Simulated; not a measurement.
# Phonon dispersion of WC

WC, cubic, space group Fm3̄m (No. 225); a = 4.346 Å. Frequencies computed with PBEsol by linear response on a 4 × 4 × 4 mesh of wavevectors (a plane-wave cutoff of 420 eV and 16 × 16 × 16 k-points), at the computed lattice constants.

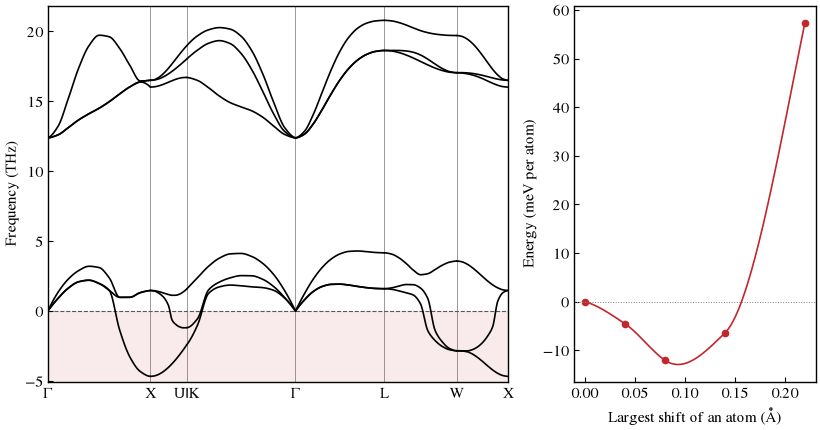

Imaginary frequencies are drawn below zero, as usual. Two branches dip below zero; the softest mode has 4.68i THz, at X. A static lattice of this kind isn't a minimum of the energy with PBEsol: displacing the atoms along the softest mode lowers it. In it W has 92 % of the kinetic energy. The right-hand panel shows the energy as the atoms are moved along this pattern in the fixed cell: it falls to −12.0 meV per atom at a shift of about 0.08 Å and then rises again, one side of a double well. Interpolated over the whole Brillouin zone, roughly 12 % of the modes are imaginary.

Run time: 4.2 min on 4 threads of Arm Neoverse V1, shared host (DFPT phonons, PBEsol, WC, 2 atoms, k-mesh 16×16×16, cutoff 420 eV, q-mesh 4×4×4).
